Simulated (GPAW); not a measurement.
**PbI2 (P-3m1): refractive index against wavelength**

The refractive index of PbI2 (P-3m1) along x below the direct gap (2.27 eV on the mesh) is read from one computed spectrum, n = √(Re ε). x, y and z are the Cartesian axes of the input cell.

Cell: a, b, c = 4.555, 4.555, 6.977 Å (primitive vectors), 3 atoms.

Method: GPAW 26.7.0, PBE, RPA, k-mesh 8×8×5, local fields up to 60 eV, Lorentzian half width 0.2 eV.

Launch of the response step: `OMP_NUM_THREADS=1 python df.py`. The run took 5.3 min, its band step included, on 1 thread of Arm Neoverse V2, with other jobs on the host.

```
wavelength (nm)  photon energy E (eV)       n
           3000                 0.413  2.5071
           2000                 0.620  2.5191
           1550                 0.800  2.5339
           1310                 0.946  2.5490
           1064                 1.165       ?
            850                 1.459  2.6293
```

In the single-oscillator model n² − 1 = E₀E_d/(E₀² − E²), so 1/(n² − 1) = E₀/E_d − E²/(E₀E_d) is linear in E².

Working, on the rows shown:

| x = E² (eV²) | y = 1/(n² − 1) |
| --- | --- |
| 0.170801 | 0.189195 |
| 0.384302 | 0.18706 |
| 0.639837 | 0.18448 |
| 0.895757 | 0.181904 |
| 2.12762 | 0.169113 |

Means: x̄ = 0.84366, ȳ = 0.18235. Σ(x − x̄)(y − ȳ) = -0.02422, Σ(x − x̄)² = 2.357. Slope = -0.02422 / 2.357 = -0.01028; intercept = ȳ − slope · x̄ = 0.19102. Turned back into n, the line misses the rows shown by at most 0.00053.

Task: What does the fit predict for the withheld row, and how well does it do?

Result: At x = 1.3578 the line gives y = 0.17707, that is 2.5783. The run gave 2.5777, so the interpolation is off by 0.0006, 0.5 % of the range in the table.

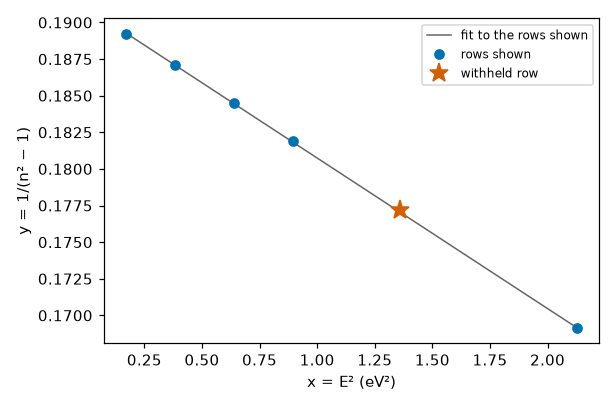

Refitted with all rows, the slope is -0.01026 and the intercept 0.19102. These give E₀ = √(intercept/−slope) = 4.31 eV and E_d = E₀/intercept = 22.6 eV; E₀ is 1.9 times the direct gap. The electronic limit at long wavelengths, without lattice vibrations, is n = √(1 + 1/intercept) = 2.497. Excitons are left out. The values come from a sum over the points of one k-mesh and carry its error, which grows as the direct gap shrinks. Spin-orbit coupling is left out.

[Logs are printed without paths, hosts, clocks, repeated set-up lines and the standing remarks that a program may print on its own settings, such as how far it seeks lower states.]
